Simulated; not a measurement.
# Na3La2P3: what a guessed cell relaxes into, part 2 of 3

The task: take a trial cell of Na3La2P3 to zero force and stress.

DFT PBE, scalar-relativistic, plane waves, PAW. Earlier steps stand in the parts before.

### Step 3. Coarse relaxation

input.yaml reads:

```yaml
crystal:
  lattice:
    - [3.8692517, 2.23391351, 3.1622793]
    - [-3.8692517, 2.23391351, 3.1622793]
    - [0.0, -4.46782702, 3.1622793]
  atoms:
    - { symbol: Na, position: [0.74976392, 0.25023608, 0.5] }
    - { symbol: Na, position: [0.25023608, 0.5, 0.74976392] }
    - { symbol: Na, position: [0.5, 0.74976392, 0.25023608] }
    - { symbol: La, position: [0.25083059, 0.25083059, 0.25083059] }
    - { symbol: La, position: [0.74916941, 0.74916941, 0.74916941] }
    - { symbol: P, position: [0.7497256, 0.2502744, 0.0] }
    - { symbol: P, position: [0.2502744, 0.0, 0.7497256] }
    - { symbol: P, position: [0.0, 0.7497256, 0.2502744] }
basis:
  ecutwfc: 420
kpoints:
  mp_grid: { grid: [3, 3, 3] }
hamiltonian:
  xc: pbe
scf:
  occupations: { method: gaussian, width: 0.1 }
  lower_state_search: "off"
output:
  forces: true
  stress: true
  eigenvalues: true
relax:
  adjacent_minimum: "off"
  f_tol: 0.04
  max_steps: 70
  cell: { stress_tol: 0.4 }
```

The run is started by

```bash
dft run input.yaml --threads 1 --pin off --max-ram 2560MiB --backend cpu --events-out ev --progress --plain --runs-dir out
```

Standard output:

```text
Warning: RAYON_NUM_THREADS=1 ignored (pool sized by the plan → 1); use --threads N
Engine: dft, x86_64-unknown-linux-gnu
Pseudopotentials: kind: paw
Pseudopotential: Na, paw, valence charge 9, recommended cutoff 420 eV (normal), Na.paw
Pseudopotential: La, paw, valence charge 11, recommended cutoff 420 eV (normal), La.paw
Pseudopotential: P, paw, valence charge 5, recommended cutoff 420 eV (normal), P.paw
Functional definition: PBE
  parameter kappa = 0.804
  parameter beta = 0.06672455060314922
  exchange = pbe_x(kappa = kappa, mu = beta*pi^2/3)
  correlation = pbe_c(beta = beta)
Crystal: 8 atoms, lattice volume = 164.000 Å³
Basis set: ecut = 420 eV, 3191 PW (Γ), exchange–correlation on 80×80×80 points (8 copies of the dense FFT grid, shifted against one another)
Bands: 40, of which v1, the nominal top of the filled ones, is band 32 counted from 1 (31 counted from 0)
Symmetry: 6 space group operations
Space group: R32 (ITA 155), of the structure as read, at distance tolerance 5.5e-5 Å
k-points: 6 of 27 (time reversal used)
Non-local potential: Na, projectors of the file, l = 0: 3, l = 1: 2, l = 2: 1
Non-local potential: La, projectors of the file, l = 0: 3, l = 1: 2, l = 2: 2, l = 3: 3
Non-local potential: P, projectors of the file, l = 0: 2, l = 1: 2, l = 2: 2
PAW form: soft (Blöchl's): semilocal exchange-correlation on the pseudo side does not see the compensation charge
PAW one-centre angular grid: Na, 110 points (default); XC on 64 Gauss nodes
PAW one-centre angular grid: La, 590 points (default); XC on 64 Gauss nodes
PAW one-centre angular grid: P, 110 points (default); XC on 64 Gauss nodes
Initial density: superposition of atomic densities (neutral atoms: chi_scale 0, normalization atom), corrected by the library's trained network
Initial wavefunctions: pseudopotential atomic-orbital guess
Functional: x = pbe(κ = 0.804, μ = 0.2195149727645171), c = pbe(β = 0.06672455060314922)
SCF iter   1: F=—  HF=-19228.270077 eV  |F-HF|=—  |Δ(HF+E_count)|=         —  Δρ=4.86e-3  dr2=3.85e-2  ethr=1.77e-3  ⟨swp⟩=9.0  Hψ=1177  notcnv=0
preconditioner: auto → Resta (q_TF=auto, 2.332 Å⁻¹)  ε∞=4.4  [insulator: Δε(μ)=0.144 eV  Ē_g=9.420 eV  σ=0.100 eV  W_gap=0.67  n_scr=32 (ndim 8)  ℏωp=17.4 eV  f_vac=0.000  D(μ)=2.10/eV (n_scr^D=6)  ε∞_Penn≈4.4]
SCF iter   2: F=—  HF=-19228.267703 eV  |F-HF|=—  |Δ(HF+E_count)|=   2.37e-3  Δρ=2.24e-3  dr2=3.67e-3  ethr=6.02e-5  ⟨swp⟩=3.5  Hψ=433  notcnv=0  defer=14
SCF iter   3: F=—  HF=-19228.269271 eV  |F-HF|=—  |Δ(HF+E_count)|=   1.57e-3  Δρ=9.78e-4  dr2=7.98e-4  ethr=5.74e-6  ⟨swp⟩=2.8  Hψ=389  notcnv=0  defer=14
SCF iter   4: F=—  HF=-19228.269698 eV  |F-HF|=—  |Δ(HF+E_count)|=   4.26e-4  Δρ=8.95e-5  dr2=1.51e-5  ethr=1.25e-6  ⟨swp⟩=2.0  Hψ=326  notcnv=0  defer=14
SCF iter   5: F=—  HF=-19228.269792 eV  |F-HF|=—  |Δ(HF+E_count)|=   9.44e-5  Δρ=3.20e-5  dr2=2.08e-6  ethr=2.36e-8  ⟨swp⟩=2.0  Hψ=419  notcnv=0  defer=14
SCF iter   6: F=—  HF=-19228.269792 eV  |F-HF|=—  |Δ(HF+E_count)|=   1.67e-7  Δρ=9.33e-6  dr2=1.33e-7  ethr=3.25e-9  ⟨swp⟩=2.0  Hψ=413  notcnv=0  defer=14
SCF iter   7: F=-19228.269792 eV  HF=-19228.269792 eV  |F-HF|=1.20e-9  |Δ(HF+E_count)|=   5.95e-8  Δρ=1.97e-6  dr2=7.47e-9  ethr=1.56e-10  ⟨swp⟩=16.8  Hψ=1350  notcnv=0
SCF 1 converged in 7 iterations: F = -19228.269792 eV  dr2 = 7.47e-9
relax step   1: F+E_penalty+E_count = -19228.26979188 eV  Δ(F+E_penalty+E_count) = +0.000e0 eV  max|allowed force component| = 2.175e0 eV/Å  Δτ_max = 0.0000 Å  P = +6.854 GPa  Ω = 164.000 Å³  (7 SCF iters, dr2 threshold 1.00e-7 eV, accepted)
Crystal: 8 atoms, lattice volume = 173.289 Å³
Basis set: ecut = 420 eV, 3413 PW (Γ), exchange–correlation on 80×80×80 points (8 copies of the dense FFT grid, shifted against one another)
Initial density: handed on by an earlier stage of this run
Initial wavefunctions: those handed on with the density
iter 1 solved again at ethr=1.28e-3 eV; its pass at ethr=3.10e-3 eV (dr2=8.21e-1 eV) is discarded
SCF iter   1: F=—  HF=-19229.859194 eV  |F-HF|=—  |Δ(HF+E_count)|=         —  Δρ=1.27e-2  dr2=8.31e-1  ethr=1.28e-3  ⟨swp⟩=1.7  Hψ=1677  notcnv=0
preconditioner: auto → Resta (q_TF=auto, 2.311 Å⁻¹)  ε∞=4.2  [insulator: Δε(μ)=0.114 eV  Ē_g=9.533 eV  σ=0.100 eV  W_gap=0.57  n_scr=32 (ndim 8)  ℏωp=16.9 eV  f_vac=0.000  D(μ)=3.88/eV (n_scr^D=26)  ε∞_Penn≈4.2]
SCF iter   2: F=—  HF=-19229.705532 eV  |F-HF|=—  |Δ(HF+E_count)|=   1.54e-1  Δρ=5.09e-3  dr2=5.47e-2  ethr=1.28e-3  ⟨swp⟩=3.3  Hψ=373  notcnv=0
SCF iter   3: F=—  HF=-19229.695751 eV  |F-HF|=—  |Δ(HF+E_count)|=   9.78e-3  Δρ=1.99e-3  dr2=8.80e-3  ethr=8.55e-5  ⟨swp⟩=3.8  Hψ=388  notcnv=0
SCF iter   4: F=—  HF=-19229.695117 eV  |F-HF|=—  |Δ(HF+E_count)|=   6.34e-4  Δρ=6.17e-4  dr2=8.33e-4  ethr=1.37e-5  ⟨swp⟩=2.0  Hψ=313  notcnv=0
SCF iter   5: F=—  HF=-19229.695154 eV  |F-HF|=—  |Δ(HF+E_count)|=   3.67e-5  Δρ=1.48e-4  dr2=5.48e-5  ethr=1.30e-6  ⟨swp⟩=2.3  Hψ=416  notcnv=0
SCF iter   6: F=—  HF=-19229.695276 eV  |F-HF|=—  |Δ(HF+E_count)|=   1.22e-4  Δρ=2.99e-5  dr2=1.64e-6  ethr=8.56e-8  ⟨swp⟩=2.5  Hψ=343  notcnv=0
SCF iter   7: F=-19229.695276 eV  HF=-19229.695276 eV  |F-HF|=3.44e-8  |Δ(HF+E_count)|=   3.24e-7  Δρ=1.00e-5  dr2=1.62e-7  ethr=1.25e-9  ⟨swp⟩=14.5  Hψ=1684  notcnv=0
SCF 2 converged in 7 iterations: F = -19229.695276 eV  dr2 = 1.62e-7
relax step   2: F+E_penalty+E_count = -19229.69527600 eV  Δ(F+E_penalty+E_count) = -1.425e0 eV  max|allowed force component| = 1.481e0 eV/Å  Δτ_max = 0.1950 Å  P = +3.682 GPa  Ω = 173.289 Å³  energy of the carried Pulay correction = -6.237e-4 eV  (7 SCF iters, dr2 threshold 8.00e-7 eV, accepted)
Crystal: 8 atoms, lattice volume = 179.703 Å³
Basis set: ecut = 420 eV, 3497 PW (Γ), exchange–correlation on 80×80×80 points (8 copies of the dense FFT grid, shifted against one another)
iter 1 solved again at ethr=4.08e-4 eV; its pass at ethr=3.10e-3 eV (dr2=2.61e-1 eV) is discarded
SCF iter   1: F=—  HF=-19230.728320 eV  |F-HF|=—  |Δ(HF+E_count)|=         —  Δρ=9.27e-3  dr2=2.62e-1  ethr=4.08e-4  ⟨swp⟩=1.7  Hψ=1829  notcnv=0
preconditioner: auto → Resta (q_TF=auto, 2.297 Å⁻¹)  ε∞=7.6  [insulator: Δε(μ)=0.211 eV  Ē_g=5.268 eV  σ=0.100 eV  W_gap=0.86  n_scr=32 (ndim 8)  ℏωp=13.6 eV  f_vac=0.000  D(μ)=1.79/eV (n_scr^D=6)  ε∞_Penn≈7.6]
SCF iter   2: F=—  HF=-19230.682358 eV  |F-HF|=—  |Δ(HF+E_count)|=   4.60e-2  Δρ=4.71e-3  dr2=5.37e-2  ethr=4.08e-4  ⟨swp⟩=2.5  Hψ=294  notcnv=0
SCF iter   3: F=—  HF=-19230.673674 eV  |F-HF|=—  |Δ(HF+E_count)|=   8.68e-3  Δρ=8.65e-4  dr2=1.86e-3  ethr=8.39e-5  ⟨swp⟩=3.0  Hψ=371  notcnv=0
SCF iter   4: F=—  HF=-19230.673643 eV  |F-HF|=—  |Δ(HF+E_count)|=   3.10e-5  Δρ=3.11e-4  dr2=2.48e-4  ethr=2.90e-6  ⟨swp⟩=3.2  Hψ=442  notcnv=0
SCF iter   5: F=—  HF=-19230.673746 eV  |F-HF|=—  |Δ(HF+E_count)|=   1.03e-4  Δρ=7.50e-5  dr2=1.35e-5  ethr=3.88e-7  ⟨swp⟩=2.0  Hψ=376  notcnv=0
SCF iter   6: F=—  HF=-19230.673750 eV  |F-HF|=—  |Δ(HF+E_count)|=   3.90e-6  Δρ=1.76e-5  dr2=8.56e-7  ethr=2.12e-8  ⟨swp⟩=2.2  Hψ=395  notcnv=0
SCF iter   7: F=-19230.673750 eV  HF=-19230.673750 eV  |F-HF|=8.11e-9  |Δ(HF+E_count)|=   3.09e-7  Δρ=4.90e-6  dr2=7.12e-8  ethr=1.25e-9  ⟨swp⟩=14.7  Hψ=1532  notcnv=0
SCF 3 converged in 7 iterations: F = -19230.673750 eV  dr2 = 7.12e-8
relax step   3: F+E_penalty+E_count = -19230.67375037 eV  Δ(F+E_penalty+E_count) = -9.785e-1 eV  max|allowed force component| = 1.009e0 eV/Å  Δτ_max = 0.1949 Å  P = +1.857 GPa  Ω = 179.703 Å³  energy of the carried Pulay correction = -1.035e-3 eV  (7 SCF iters, dr2 threshold 8.00e-7 eV, accepted)
[... from here on, the SCF cycles and remarks between the steps are left out ...]
relax step   4: F+E_penalty+E_count = -19231.29915738 eV  Δ(F+E_penalty+E_count) = -6.254e-1 eV  max|allowed force component| = 3.457e-1 eV/Å  Δτ_max = 0.1949 Å  P = +0.791 GPa  Ω = 184.167 Å³  energy of the carried Pulay correction = -1.312e-3 eV  (6 SCF iters, dr2 threshold 8.00e-7 eV, accepted)
relax step   5: F+E_penalty+E_count = -19231.44523876 eV  Δ(F+E_penalty+E_count) = -1.461e-1 eV  max|allowed force component| = 2.961e-1 eV/Å  Δτ_max = 0.0862 Å  P = -1.096 GPa  Ω = 190.881 Å³  energy of the carried Pulay correction = -1.716e-3 eV  (7 SCF iters, dr2 threshold 8.00e-7 eV, accepted)
relax step   6: F+E_penalty+E_count = -19231.53250344 eV  Δ(F+E_penalty+E_count) = -8.726e-2 eV  max|allowed force component| = 1.217e-1 eV/Å  Δτ_max = 0.0893 Å  P = -0.270 GPa  Ω = 188.968 Å³  energy of the carried Pulay correction = -1.602e-3 eV  (7 SCF iters, dr2 threshold 8.00e-7 eV, accepted)
relax step   7: F+E_penalty+E_count = -19231.54437603 eV  Δ(F+E_penalty+E_count) = -1.187e-2 eV  max|allowed force component| = 5.596e-2 eV/Å  Δτ_max = 0.0301 Å  P = +0.075 GPa  Ω = 187.229 Å³  energy of the carried Pulay correction = -1.498e-3 eV  (6 SCF iters, dr2 threshold 8.00e-7 eV, accepted)
relax step   8: F+E_penalty+E_count = -19231.54855871 eV  Δ(F+E_penalty+E_count) = -4.183e-3 eV  max|allowed force component| = 1.077e-2 eV/Å  Δτ_max = 0.0121 Å  P = +0.119 GPa  Ω = 187.228 Å³  energy of the carried Pulay correction = -1.498e-3 eV  (5 SCF iters, dr2 threshold 8.00e-7 eV, accepted)
relax step   9: F+E_penalty+E_count = -19231.56428107 eV  Δ(F+E_penalty+E_count) = -1.572e-2 eV  max|allowed force component| = 1.075e-2 eV/Å  Δτ_max = 0.0000 Å  P = +0.273 GPa  Ω = 187.228 Å³  stress off target by 7.48e-1 GPa  SCF on the basis re-selected at this cell (its energy is not comparable with the rows above)  (5 SCF iters)
relax step  10: F+E_penalty+E_count = -19231.56734609 eV  Δ(F+E_penalty+E_count) = -3.065e-3 eV  max|allowed force component| = 1.066e-2 eV/Å  Δτ_max = 0.0037 Å  P = +0.022 GPa  Ω = 188.129 Å³  energy of the carried Pulay correction = -4.495e-5 eV  (5 SCF iters, dr2 threshold 8.00e-7 eV, accepted)
iter 1 solved again at ethr=9.25e-7 eV; its pass at ethr=3.10e-3 eV (dr2=5.92e-4 eV) is discarded
SCF iter   1: F=—  HF=-19231.566876 eV  |F-HF|=—  |Δ(HF+E_count)|=         —  Δρ=1.15e-4  dr2=5.70e-7  ethr=9.25e-7  ⟨swp⟩=6.7  Hψ=1933  notcnv=0
eigensolver tolerance schedule: the retry pair's looser diagonalisation over-reported the residual by 1036.44 of it (diagonalisation noise at 0.45 of the residual, at the tolerance the schedule requests for it); recorded, not acted on — ethr = c·dr2/N_el stays at c = 1.0e-1
preconditioner: auto → Resta (q_TF=auto, 2.280 Å⁻¹)  ε∞=7.8  [insulator: Δε(μ)=0.226 eV  Ē_g=5.100 eV  σ=0.100 eV  W_gap=0.83  n_scr=32 (ndim 8)  ℏωp=13.3 eV  f_vac=0.000  D(μ)=1.96/eV (n_scr^D=6)  ε∞_Penn≈7.8]
SCF iter   2: F=—  HF=-19231.567310 eV  |F-HF|=—  |Δ(HF+E_count)|=   4.34e-4  Δρ=5.83e-5  dr2=1.65e-7  ethr=8.91e-10  ⟨swp⟩=3.3  Hψ=581  notcnv=0
SCF iter   3: F=—  HF=-19231.567391 eV  |F-HF|=—  |Δ(HF+E_count)|=   8.09e-5  Δρ=3.59e-6  dr2=7.54e-9  ethr=2.58e-10  ⟨swp⟩=2.0  Hψ=403  notcnv=0
SCF iter   4: F=-19231.567391 eV  HF=-19231.567391 eV  |F-HF|=4.59e-9  |Δ(HF+E_count)|=   2.03e-7  Δρ=9.26e-7  dr2=1.51e-9  ethr=8.00e-12  ⟨swp⟩=13.0  Hψ=1200  notcnv=0
SCF 11 converged in 4 iterations: F = -19231.567391 eV  dr2 = 1.51e-9
relax step  11: F+E_penalty+E_count = -19231.56739141 eV  Δ(F+E_penalty+E_count) = -4.532e-5 eV  max|allowed force component| = 1.069e-2 eV/Å  Δτ_max = 0.0000 Å  P = +0.021 GPa  Ω = 188.129 Å³  stress off target by 7.26e-2 GPa  SCF on the basis re-selected at this cell (its energy is not comparable with the rows above)  (4 SCF iters)
basis re-selected at this cell: Δ(F+E_penalty+E_count) = -4.532e-5 eV, ΔP = -0.000 GPa vs the last step (what re-selecting the basis moved, of the pressure what is left beyond the Pulay correction that the steps carried, after the strain that the cell walked since its last selection, with what the two solves' SCF thresholds leave and, on support functions, any second-order correction that the steps lacked; it is no measure of the basis error at this ecutwfc). This SCF's stress stands 7.26e-2 GPa from its target on what of the cell is left free (relax.cell.stress_tol is 4.00e-1 GPa) and its largest allowed force component is 1.07e-2 eV/Å (relax.f_tol is 4.00e-2 eV/Å): within both
SCF converged after 4 iterations
Free energy (F): -19231.567391 eV
Harris-Foulkes:  -19231.567391 eV  (|F-HF|=4.59e-9)
Internal energy: -19231.557588 eV  (E = F + TS)
E sigma→0 (E₀):  -19231.562490 eV
Entropy (-TS):   -0.009803 eV (-1.225 meV/atom)
Fermi energy:    8.122679 eV
--- Per-component energies (eV) ---
  E_band       = -670.173152
  E_kinetic    = 954.282987
  E_local      = -4737.207586  (includes V_loc(G=0)·N_el)
  E_nonlocal   = 640.372525
  E_hartree    = 1685.484832
  E_xc         = -580.578111
  E_vxc        = -628.341507  (∫ρ·V_xc dr)
  E_paw        = -13331.434161  (= ΣΔE_a)
  E_vpaw       = -270.248637  (= ΣTr[D̂ρ^β])
  E_aug_tail   = -0.000078  (compensation charges beyond the density's cutoff)
  E_ewald      = -3862.477996
  E_smearing   = -0.009803  (= −TS)
  E_closure    = 0.000000  (closes the sum)
  Σ components = -19231.567391   (vs F -19231.567391, Δ=0.00e0)
--- Forces (eV/Å), atoms counted from 1 ---
  atom   1  Na     0.00615738     0.00000000     0.00000000
  atom   2  Na    -0.00307869    -0.00533245    -0.00000000
  atom   3  Na    -0.00307869     0.00533245     0.00000000
  atom   4  La     0.00000000    -0.00000000     0.00452314
  atom   5  La     0.00000000    -0.00000000    -0.00452314
  atom   6  P      0.01068741     0.00000000     0.00000000
  atom   7  P     -0.00534370    -0.00925557     0.00000000
  atom   8  P     -0.00534370     0.00925557     0.00000000
  max |Σ_I F_I| component: 3.11e-16 eV/Å
--- Stress (GPa, compression-positive) ---
       -0.004500       0.000000      -0.000000
        0.000000      -0.004500       0.000000
       -0.000000       0.000000       0.072583
  P = ⅓ Tr σ = 0.0212 GPa (0.212 kbar)
--- Band table (eV; the first three rows and the last of 6) ---
  k-point 0: bands = ["-44.8267", "-44.8122", "-44.8122", "-24.8879", "-24.8547", "-16.9485", "-16.8356", "-16.8356", "-16.7255", "-16.7255", "-16.6901", "-16.6660", "-16.6645", "-16.6645", "-8.7329", "-8.7329", "-8.6817", "-8.6382", "-8.6382", "-8.4223", "-1.7811", "-0.8447", "-0.8447", "5.2899", "5.2899", "5.7645", "5.7645", "6.2939", "6.3869", "6.3869", "6.4180", "8.2074", "8.3289", "8.7867", "9.5628", "9.5628", "9.6922", "9.7557", "9.7586", "9.7892"]
  k-point 1: bands = ["-44.8266", "-44.8123", "-44.8121", "-24.8845", "-24.8577", "-16.9502", "-16.8346", "-16.8338", "-16.7255", "-16.7238", "-16.6932", "-16.6681", "-16.6654", "-16.6612", "-8.7639", "-8.7256", "-8.6997", "-8.6467", "-8.6343", "-8.4269", "-1.4643", "-0.9653", "-0.7656", "5.0643", "5.2900", "5.5006", "5.7967", "6.0026", "6.4794", "6.5589", "6.7441", "7.4845", "8.6349", "9.1325", "9.4064", "9.5121", "9.6495", "9.7045", "9.7374", "9.7735"]
  k-point 2: bands = ["-44.8266", "-44.8123", "-44.8122", "-24.8816", "-24.8602", "-16.9499", "-16.8343", "-16.8341", "-16.7259", "-16.7233", "-16.6955", "-16.6687", "-16.6649", "-16.6597", "-8.8133", "-8.7351", "-8.6974", "-8.6664", "-8.6028", "-8.4259", "-1.2059", "-0.9820", "-0.7193", "4.6678", "5.1336", "5.4763", "5.9198", "6.1254", "6.3689", "6.6625", "6.9138", "7.4273", "8.4715", "9.0088", "9.3852", "9.5134", "9.6405", "9.7189", "9.7232", "9.7618"]
  k-point 5: bands = ["-44.8265", "-44.8123", "-44.8123", "-24.8782", "-24.8632", "-16.9496", "-16.8345", "-16.8341", "-16.7249", "-16.7241", "-16.6980", "-16.6693", "-16.6621", "-16.6603", "-8.7961", "-8.7821", "-8.7481", "-8.6315", "-8.6146", "-8.4112", "-1.0705", "-0.8992", "-0.6127", "4.5920", "4.9409", "5.0100", "6.1710", "6.2213", "6.4022", "6.6323", "6.8051", "7.4642", "8.6349", "9.0253", "9.1283", "9.5602", "9.6114", "9.6771", "9.7466", "9.7921"]
--- Relaxed structure (9 steps of the walk, 9 accepted, 2 SCFs on fresh bases) ---
  F+E_penalty+E_count = -19231.56739141 eV   max|allowed force component| = 1.069e-2 eV/Å   (the final SCF, on the basis selected at the relaxed cell)
  cell:  # Å, volume = 188.1292 Å³
    - [3.867372182317739, 2.232828370517617, 3.631061935805666]
    - [-3.867372182317739, 2.232828370517617, 3.631061935805666]
    - [1.3101037350246276e-35, -4.465656741035234, 3.631061935805666]
  atoms:
    - { symbol: Na, position: [0.7141525383237445, 0.2858474616762553, 0.4999999999999999] }
    - { symbol: Na, position: [0.2858474616762553, 0.4999999999999999, 0.7141525383237445] }
    - { symbol: Na, position: [0.4999999999999999, 0.7141525383237445, 0.2858474616762553] }
    - { symbol: La, position: [0.17930958348587236, 0.17930958348587236, 0.17930958348587236] }
    - { symbol: La, position: [0.8206904165141277, 0.8206904165141277, 0.8206904165141277] }
    - { symbol: P, position: [0.6915553032867683, 0.30844469671323155, -5.551115123125783e-17] }
    - { symbol: P, position: [0.3084446967132316, -5.551115123125783e-17, 0.6915553032867683] }
    - { symbol: P, position: [-1.1102230246251565e-16, 0.6915553032867683, 0.3084446967132316] }
```

It took 48 s on 1 thread of AMD EPYC 7B13 (Zen 3), shared host; peak memory 0.43 GiB.

Relaxation path:

```
step  energy from step 1 (eV/cell)  largest force component (eV/Å)  pressure (GPa)  volume (Å³)
   1                        0.0000                          2.1752            6.85       164.00
   2                       -1.4255                          1.4814            3.68       173.29
   3                       -2.4040                          1.0086            1.86       179.70
   4                       -3.0294                          0.3457            0.79       184.17
   5                       -3.1754                          0.2961           -1.10       190.88
   6                       -3.2627                          0.1217           -0.27       188.97
   7                       -3.2746                          0.0560            0.08       187.23
   8                       -3.2788                          0.0108            0.12       187.23
   9                       -3.2945                          0.0107            0.27       187.23
  10                       -3.2976                          0.0107            0.02       188.13
  11                       -3.2976                          0.0107            0.02       188.13
```

Step 1 is the start. Steps 9, 11 each repeat the geometry before them on a plane-wave basis chosen anew, so the energy can jump there without any move.

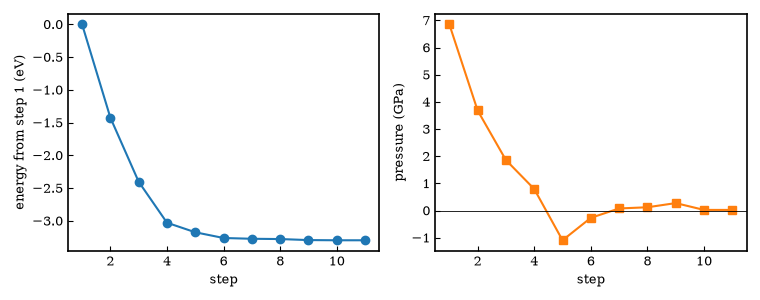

Energy and pressure along the relaxation.

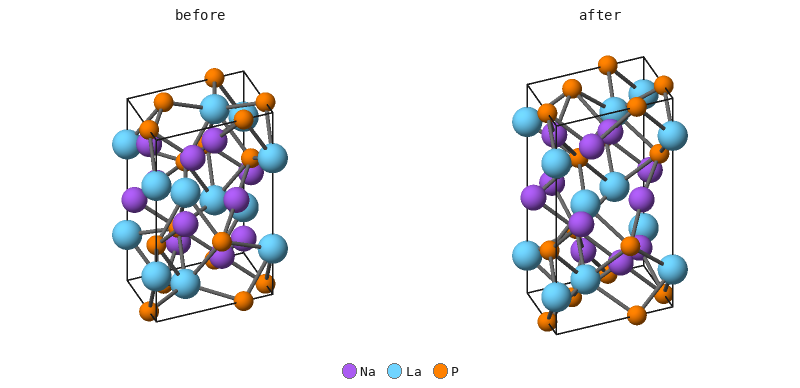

Before and after, at one scale.

Lengths and angles in the start's conventional setting:

|  | before | after | change |
| --- | --- | --- | --- |
| a (Å) | 7.739 | 7.735 | 0.0 % |
| b (Å) | 7.739 | 7.735 | 0.0 % |
| c (Å) | 9.487 | 10.893 | +14.8 % |
| volume (Å³/atom) | 20.50 | 23.52 | +14.7 % |
| shortest distance (Å) | 2.737 | 2.869 | +4.8 % |
| space group (0.01 Å) | R32 | R32 | same |

Forces and stress were held to the start's 6 operations: a distortion of lower symmetry was not tested.

(Continued in part 3 of 3.)
